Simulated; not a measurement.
# Simulated XPS, UPS and emission spectra of Rb2ThSi3O9, part 3 of 3

What would valence photoemission of Rb2ThSi3O9 look like, and what sets its shape? Spin–orbit coupling is left out of the bands unless a step names it.

DFT, PBE, plane-wave PAW, default files, scalar-relativistic (the session's first sound run).

So far, gap on the k-mesh (eV): step 2 (self-consistent run, DOS and bands, PBE) 4.67; step 3 (with a Hubbard U, PBE+U) 4.65; step 4 (with RPBE) 4.94.

## 5. With r²SCAN

This step: DFT, r2SCAN, plane-wave PAW, default files, scalar-relativistic.

The run is repeated with r²SCAN on the same cell, to see how much the levels hang on the functional.

The input, input.yaml:

```yaml
crystal:
  lattice:
    - [7.3064, 0.0, 0.0]
    - [-3.6532, 6.3275280102, 0.0]
    - [0.0, 0.0, 10.604]
  atoms:
    - { symbol: Th, position: [0.0, 0.0, 0.5] }
    - { symbol: Th, position: [0.0, 0.0, 0.0] }
    - { symbol: Rb, position: [0.6666666667, 0.3333333333, 0.44068] }
    - { symbol: Rb, position: [0.3333333333, 0.6666666667, 0.94068] }
    - { symbol: Rb, position: [0.3333333333, 0.6666666667, 0.55932] }
    - { symbol: Rb, position: [0.6666666667, 0.3333333333, 0.05932] }
    - { symbol: Si, position: [0.7325, 0.134, 0.75] }
    - { symbol: Si, position: [0.134, 0.4015, 0.25] }
    - { symbol: Si, position: [0.4015, 0.2675, 0.75] }
    - { symbol: Si, position: [0.2675, 0.866, 0.25] }
    - { symbol: Si, position: [0.866, 0.5985, 0.75] }
    - { symbol: Si, position: [0.5985, 0.7325, 0.25] }
    - { symbol: O, position: [0.4931, 0.1032, 0.75] }
    - { symbol: O, position: [0.1032, 0.6101, 0.25] }
    - { symbol: O, position: [0.6101, 0.5069, 0.75] }
    - { symbol: O, position: [0.5069, 0.8968, 0.25] }
    - { symbol: O, position: [0.8968, 0.3899, 0.75] }
    - { symbol: O, position: [0.3899, 0.4931, 0.25] }
    - { symbol: O, position: [0.032, 0.2746, 0.3776] }
    - { symbol: O, position: [0.2746, 0.2426, 0.8776] }
    - { symbol: O, position: [0.2426, 0.968, 0.3776] }
    - { symbol: O, position: [0.968, 0.7254, 0.8776] }
    - { symbol: O, position: [0.7254, 0.7574, 0.3776] }
    - { symbol: O, position: [0.7574, 0.032, 0.8776] }
    - { symbol: O, position: [0.968, 0.7254, 0.6224] }
    - { symbol: O, position: [0.7254, 0.7574, 0.1224] }
    - { symbol: O, position: [0.7574, 0.032, 0.6224] }
    - { symbol: O, position: [0.032, 0.2746, 0.1224] }
    - { symbol: O, position: [0.2746, 0.2426, 0.6224] }
    - { symbol: O, position: [0.2426, 0.968, 0.1224] }
kpoints:
  mp_grid: { grid: [3, 3, 2] }
  band_path:
    path:
      - [[0.0, 0.0, 0.0], [0.5, 0.0, 0.0], [0.333333, 0.333333, 0.0], [0.0, 0.0, 0.0], [0.0, 0.0, 0.5], [0.5, 0.0, 0.5], [0.333333, 0.333333, 0.5], [0.0, 0.0, 0.5]]
      - [[0.5, 0.0, 0.5], [0.5, 0.0, 0.0]]
      - [[0.333333, 0.333333, 0.5], [0.333333, 0.333333, 0.0]]
    npoints: 6
scf:
  occupations: { method: fermi_dirac, width: 0.02 }
  n_extra_bands: 40
hamiltonian:
  xc: r2scan
  pseudopotentials: { kind: paw }
output:
  forces: true
  stress: true
  dos:
    projected:
      site_lists:
        Th1: [0, 1]
        Rb3: [2, 3, 4, 5]
        Si7: [6, 7, 8, 9, 10, 11]
        O13: [12, 13, 14, 15, 16, 17]
        O19: [18, 19, 20, 21, 22, 23, 24, 25, 26, 27, 28, 29]
    de: 0.05
    e_range: [-30, 12]
    nscf_kmesh: { grid: [6, 6, 4] }
  fatbands: true
```

On the command line:

```console
$ dft run input.yaml --threads 4 --pin off --max-ram 8192MiB --backend cpu --events-out ev --progress --plain --runs-dir out
```

Numbers of over 12 decimals in the logs are rounded to 6 here.

Log:

```text
[...]
Crystal: 30 atoms, lattice volume = 490.238 Å³
Basis set: ecut = 500 eV, 12441 PW (Γ), exchange–correlation on 216×216×320 points (64 copies of the dense FFT grid, shifted against one another)
Bands: 136, of which v1, the nominal top of the filled ones, is band 96 counted from 1 (95 counted from 0)
Symmetry: 12 space group operations
[...]
k-points: 6 of 18
[...]
SCF iter   1: F=—  HF=-53715.969953 eV  |F-HF|=—  |Δ(HF+E_count)|=         —  Δρ=7.66e-3  dr2=3.53e-1  dr2_τ=2.01e0  ethr=1.77e-3  ⟨swp⟩=6.3  Hψ=3799  notcnv=0  defer=77
[...]
SCF iter   8: F=-53716.727339 eV  HF=-53716.727339 eV  |F-HF|=3.06e-10  |Δ(HF+E_count)|=   3.97e-8  Δρ=1.71e-6  dr2=1.59e-8  dr2_τ=1.24e-9  ethr=5.21e-11  ⟨swp⟩=12.3  Hψ=4884  notcnv=0
SCF 1 converged in 8 iterations: F = -53716.727339 eV  dr2 = 1.59e-8
[...]
SCF converged after 8 iterations
Free energy (F): -53716.727339 eV
[...]
Internal energy: -53716.727339 eV  (E = F + TS)
E sigma→0 (E₀):  -53716.727339 eV
Fermi energy:    6.749540 eV
[...]
--- Forces (eV/Å), atoms counted from 1 ---
  atom   1  Th     0.00000000    -0.00000000    -0.00000000
  atom   2  Th     0.00000000     0.00000000     0.00000000
  atom   3  Rb     0.00000000     0.00000000     0.02672284
  atom   4  Rb    -0.00000000     0.00000000     0.02672284
  atom   5  Rb    -0.00000000     0.00000000    -0.02672284
  atom   6  Rb     0.00000000     0.00000000    -0.02672284
  atom   7  Si    -0.04617476    -0.03011890     0.00000000
  atom   8  Si    -0.04917111     0.02492907     0.00000000
  atom   9  Si    -0.00299635     0.05504796     0.00000000
  atom  10  Si     0.04617476     0.03011890     0.00000000
  atom  11  Si     0.04917111    -0.02492907     0.00000000
  atom  12  Si     0.00299635    -0.05504796     0.00000000
  atom  13  O     -0.01790195    -0.16451271     0.00000000
  atom  14  O     -0.15142316    -0.06675281     0.00000000
  atom  15  O     -0.13352121     0.09775989     0.00000000
  atom  16  O      0.01790195     0.16451271     0.00000000
  atom  17  O      0.15142316     0.06675281     0.00000000
  atom  18  O      0.13352121    -0.09775989     0.00000000
  atom  19  O     -0.09124772    -0.06505519     0.16324709
  atom  20  O     -0.10196331     0.04649525     0.16324709
  atom  21  O     -0.01071559     0.11155044     0.16324709
  atom  22  O      0.09124772     0.06505519     0.16324709
  atom  23  O      0.10196331    -0.04649525     0.16324709
  atom  24  O      0.01071559    -0.11155044     0.16324709
  atom  25  O      0.09124772     0.06505519    -0.16324709
  atom  26  O      0.10196331    -0.04649525    -0.16324709
  atom  27  O      0.01071559    -0.11155044    -0.16324709
  atom  28  O     -0.09124772    -0.06505519    -0.16324709
  atom  29  O     -0.10196331     0.04649525    -0.16324709
  atom  30  O     -0.01071559     0.11155044    -0.16324709
  max |Σ_I F_I| component: 9.71e-17 eV/Å
--- Stress (GPa, compression-positive) ---
        1.375651      -0.000000       0.000000
        0.000000       1.375651       0.000000
        0.000000       0.000000       1.700274
  P = ⅓ Tr σ = 1.4839 GPa (14.839 kbar)
--- Band table (eV; the first three rows and the last of 6) ---
  k-point 0: bands = [... 92 lower, 3.7729, 4.0328, 4.0328, 4.0434, 9.3513, 10.4476, 10.5832, 10.8410, ... 36 higher]
  k-point 1: bands = [... 92 lower, 3.7536, 3.7536, 3.9109, 3.9109, 10.0509, 10.0509, 10.5120, 10.5120, ... 36 higher]
  k-point 2: bands = [... 92 lower, 3.7671, 3.9578, 3.9951, 4.1066, 10.0923, 10.4037, 10.5670, 10.8408, ... 36 higher]
  k-point 5: bands = [... 92 lower, 3.8418, 3.8418, 3.9055, 3.9055, 10.4669, 10.4669, 10.9439, 10.9439, ... 36 higher]
```

Wall time 2.5 min (4 threads of Arm Neoverse V2, shared host); peak memory 3.9 GiB.

This step gave:

```yaml
free_energy: -53716.7273 eV
fermi_energy: 6.750 eV
pressure: 1.484 GPa
gap_on_the_k_mesh: 5.245 eV
share_of_occupied_states_in_no_projected_shell: 0.0081 of the occupied states in the window
gap_on_the_path: 5.229 eV
least_direct_gap_on_the_path: 5.308 eV
valence_top_on_path: 0.0155 eV
```

Electronic bands along the path, in eV, zero at the valence-band maximum; v1 is the highest filled band, c1 the lowest empty one:

```csv
point,v4,v3,v2,v1,c1,c2
Γ,-0.33,-0.07,-0.07,-0.06,5.25,6.34
M,-0.28,-0.18,-0.13,0.02,6.28,6.46
K,-0.43,-0.12,-0.12,0.00,6.28,6.46
Γ,-0.33,-0.07,-0.07,-0.06,5.25,6.34
A,-0.35,-0.35,-0.20,-0.20,5.94,5.94
L,-0.26,-0.26,-0.19,-0.19,6.36,6.36
H,-0.27,-0.27,-0.20,-0.20,6.36,6.36
A,-0.35,-0.35,-0.20,-0.20,5.94,5.94
jump to L,-0.26,-0.26,-0.19,-0.19,6.36,6.36
M,-0.28,-0.18,-0.13,0.02,6.28,6.46
jump to H,-0.27,-0.27,-0.20,-0.20,6.36,6.36
K,-0.43,-0.12,-0.12,0.00,6.28,6.46
```

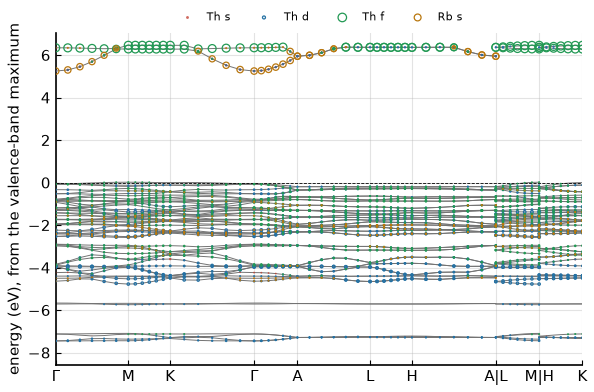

Electronic bands along the path; dots are coloured as in the legend, and their area grows with the weight.

This run's widths, added to any smearing of the DOS itself: Gaussian 0.45 eV, Lorentzian 0.1 eV plus 0.08 an eV of depth. The intensity by binding energy, zero at the valence-band maximum; values in % of the maximum within 13 eV:

```csv
binding energy (eV),21.2 eV,40.8 eV,1486.7 eV,5414.7 eV
0,41.4,41.8,4.59,2.56
2,87.1,86.5,11.6,8.80
4,38.0,37.6,8.59,7.97
6,9.73,10.4,4.19,4.11
8,-,9.43,25.4,25.7
10,-,4.10,17.0,18.4
12,-,2.73,5.87,11.9
14,-,15.5,24.9,72.5
16,-,3.32,9.25,13.2
18,-,11.6,39.6,40.8
20,-,5.11,18.8,18.7
22,-,1.20,5.86,8.25
24,-,0.606,9.84,20.2
26,-,0.496,15.6,33.8
```

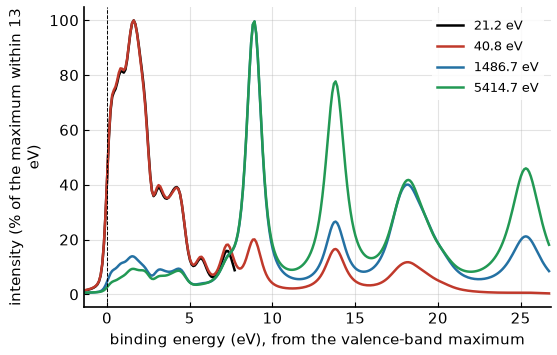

Intensity, plotted against binding energy.

Spectra as before, but with a recipe of its own (widths, and in some runs the light), which changes peak heights and what is resolved: Gaussian 0.45 eV, Lorentzian 0.1 eV plus 0.08 times the binding energy, linear light, analyser at 10°, Fermi edge at 20 K; some photon energies differ too.

The two runs compared:

```csv
quantity,this run,base run,difference
gap on the path (eV),5.2292,4.6517,0.577
least direct gap on the path (eV),5.3079,4.7312,0.577
gap on the k-mesh (eV),5.2448,4.6670,0.578
```

The two runs differ clearly in the gap on the path: 5.23 eV against 4.65 eV.

At this level the gap is 5.23 eV on the path.

## 6. Other settings

This step: DFT, PBE, plane-wave PAW, default files, scalar-relativistic; changed: basis.ecutwfc = "51.4 Ry", scf.convergence.dr2_threshold = 1e-11, scf.occupations.method = "tetrahedron_uncorrected".

Some settings are changed to see whether the read-outs move.

Changes to input.yaml since step 5:

```diff
@@ -38,13 +38,8 @@
   mp_grid: { grid: [3, 3, 2] }
-  band_path:
-    path:
-      - [[0.0, 0.0, 0.0], [0.5, 0.0, 0.0], [0.333333, 0.333333, 0.0], [0.0, 0.0, 0.0], [0.0, 0.0, 0.5], [0.5, 0.0, 0.5], [0.333333, 0.333333, 0.5], [0.0, 0.0, 0.5]]
-      - [[0.5, 0.0, 0.5], [0.5, 0.0, 0.0]]
-      - [[0.333333, 0.333333, 0.5], [0.333333, 0.333333, 0.0]]
-    npoints: 6
 scf:
-  occupations: { method: fermi_dirac, width: 0.02 }
+  occupations: { method: tetrahedron_uncorrected }
   n_extra_bands: 40
+  convergence: { dr2_threshold: 1.0e-11 }
 hamiltonian:
-  xc: r2scan
+  xc: pbe
   pseudopotentials: { kind: paw }
@@ -64,2 +59,3 @@
     nscf_kmesh: { grid: [6, 6, 4] }
-  fatbands: true
+basis:
+  ecutwfc: "51.4 Ry"
```

Log:

```text
[...]
Crystal: 30 atoms, lattice volume = 490.238 Å³
Basis set: ecut = 699.332627 eV, 20601 PW (Γ), exchange–correlation on 128×128×192 points (8 copies of the dense FFT grid, shifted against one another)
Bands: 136, of which v1, the nominal top of the filled ones, is band 96 counted from 1 (95 counted from 0)
Symmetry: 12 space group operations
[...]
k-points: 6 of 18
[...]
SCF iter   1: F=—  HF=-53607.284515 eV  |F-HF|=—  |Δ(HF+E_count)|=         —  Δρ=1.83e-3  dr2=1.16e-2  ethr=1.77e-3  ⟨swp⟩=5.8  Hψ=3606  notcnv=0  defer=101
[...]
SCF iter  11: F=-53607.293395 eV  HF=-53607.293395 eV  |F-HF|=1.46e-11  |Δ(HF+E_count)|=  2.91e-11  Δρ=1.27e-8  dr2=9.84e-13  ethr=1.00e-12  ⟨swp⟩=11.7  Hψ=5096  notcnv=0
SCF 1 converged in 11 iterations: F = -53607.293395 eV  dr2 = 9.84e-13
[...]
SCF converged after 11 iterations
Free energy (F): -53607.293395 eV
[...]
Internal energy: -53607.293395 eV  (E = F + TS)
E sigma→0 (E₀):  -53607.293395 eV
Fermi energy:    4.506049 eV
[...]
--- Forces (eV/Å), atoms counted from 1 ---
  atom   1  Th     0.00000000    -0.00000000     0.00000000
  atom   2  Th     0.00000000    -0.00000000    -0.00000000
  atom   3  Rb     0.00000000     0.00000000     0.00939188
  atom   4  Rb    -0.00000000     0.00000000     0.00939188
  atom   5  Rb    -0.00000000    -0.00000000    -0.00939188
  atom   6  Rb     0.00000000     0.00000000    -0.00939188
  atom   7  Si    -0.06824221     0.02985778     0.00000000
  atom   8  Si    -0.00826351     0.07402838     0.00000000
  atom   9  Si     0.05997870     0.04417060     0.00000000
  atom  10  Si     0.06824221    -0.02985778     0.00000000
  atom  11  Si     0.00826351    -0.07402838     0.00000000
  atom  12  Si    -0.05997870    -0.04417060     0.00000000
  atom  13  O     -0.10987414    -0.52316224     0.00000000
  atom  14  O     -0.50800886    -0.16642733     0.00000000
  atom  15  O     -0.39813472     0.35673491     0.00000000
  atom  16  O      0.10987414     0.52316224     0.00000000
  atom  17  O      0.50800886     0.16642733     0.00000000
  atom  18  O      0.39813472    -0.35673491     0.00000000
  atom  19  O     -0.17570316    -0.31437277     0.57759848
  atom  20  O     -0.36010639    -0.00502299     0.57759848
  atom  21  O     -0.18440323     0.30934978     0.57759848
  atom  22  O      0.17570316     0.31437277     0.57759848
  atom  23  O      0.36010639     0.00502299     0.57759848
  atom  24  O      0.18440323    -0.30934978     0.57759848
  atom  25  O      0.17570316     0.31437277    -0.57759848
  atom  26  O      0.36010639     0.00502299    -0.57759848
  atom  27  O      0.18440323    -0.30934978    -0.57759848
  atom  28  O     -0.17570316    -0.31437277    -0.57759848
  atom  29  O     -0.36010639    -0.00502299    -0.57759848
  atom  30  O     -0.18440323     0.30934978    -0.57759848
  max |Σ_I F_I| component: 1.67e-16 eV/Å
--- Stress (GPa, compression-positive) ---
        4.429939      -0.000000       0.000000
        0.000000       4.429939      -0.000000
        0.000000      -0.000000       5.192396
  P = ⅓ Tr σ = 4.6841 GPa (46.841 kbar)
--- Band table (eV; the first three rows and the last of 6) ---
  k-point 0: bands = [... 92 lower, 4.1828, 4.4352, 4.4352, 4.4417, 9.1736, 10.2408, 10.3607, 10.5612, ... 36 higher]
  k-point 1: bands = [... 92 lower, 4.1598, 4.1598, 4.3144, 4.3144, 9.8640, 9.8640, 10.2985, 10.2985, ... 36 higher]
  k-point 2: bands = [... 92 lower, 4.1716, 4.3643, 4.4008, 4.5060, 9.9037, 10.2066, 10.3483, 10.5597, ... 36 higher]
  k-point 5: bands = [... 92 lower, 4.2473, 4.2473, 4.3075, 4.3075, 10.2642, 10.2642, 10.6438, 10.6438, ... 36 higher]
```

It took 71 s on 4 threads; peak memory 3.9 GiB; 4.7 min of CPU time.

A gap read on the k-mesh alone can miss the band edges.

Numbers from this step:

```
free energy       : -53607.2934 eV
Fermi energy      : 4.506 eV
pressure          : 4.684 GPa
gap on the k-mesh : 4.668 eV
```

Side by side:

```csv
quantity,this run,base run,difference
gap on the k-mesh (eV),4.6675,4.6670,5.2e-4
```

The gap on the k-mesh moves by 0.00 eV at most against the base run, so this change doesn't matter for them.

## 7. Results

```json
{
  "least gap on the mesh and the path": "4.65 eV",
  "strongest listed peak within 13 eV of the zero, at 1486.7 eV": "8.6 eV binding, mostly Rb 4p",
  "strongest listed peak within 13 eV of the zero, at 21.2 eV": "1.6 eV binding, mostly O 2p",
  "PBE (1.7 min on 4 threads)": "gap 4.65 eV, highest Al Kα peak within 13 eV at 8.6 eV (Rb 4p)",
  "+U (1.8 min on 4 threads)": "gap 4.63 eV, highest Al Kα peak within 13 eV at 8.6 eV (Rb 4p)",
  "RPBE (1.7 min on 4 threads)": "gap 4.92 eV, highest Al Kα peak within 13 eV at 8.7 eV (Rb 4p)",
  "r²SCAN (2.5 min on 4 threads)": "gap 5.23 eV, highest Al Kα peak within 13 eV at 8.9 eV (Rb 4p)",
  "other settings (71 s on 4 threads)": "gap 4.67 eV, highest Al Kα peak within 13 eV at 8.6 eV (Rb 4p)"
}
```

Rb2ThSi3O9 is an insulator or semiconductor at the base level (gap 4.65 eV), and its valence spectrum changes with photon energy as the shells' cross sections do. At 1486.7 eV the valence spectrum has its highest listed peak within 13 eV at 8.6 eV (Rb 4p). The shell named is the one with most of the intensity, cross sections included, not always the one with most states there. With Hubbard U added, the gap on the path moves from 4.65 to 4.63 eV. With RPBE, the gap on the path moves from 4.65 to 4.92 eV. With r²SCAN, the gap on the path moves from 4.65 to 5.23 eV. At 21.2 eV the area is led by O 2p (95 %), at 5950 eV by Th 6p (30 %), a shell that the model's window at 21.2 eV leaves out. These are Kohn–Sham levels; self-energy shifts and satellites are missing. Each run has its own recipe for the spectra (widths, photon energies, in some runs the light), so peak heights and places can differ between runs for that reason too. Semilocal Kohn–Sham gaps are too small as a rule. Spin–orbit coupling is left out, which matters for the heavy atoms here.

[Logs are printed without paths, hosts, clocks, repeated set-up lines and the standing remarks that a program may print on its own settings, such as how far it seeks lower states.]

[Hosts, paths, dates, database ids (printed as entryN), source tags and the programs' standing remarks are cut or masked in the printed files.]

[Maps of the electrostatic potential energy from the program leave out the sawtooth potential of an applied field or a dipole correction, so their vacuum need not be flat; work functions include it.]

[Peak lists hold at most the 14 tallest peaks of each spectrum; further lines can be left out.]
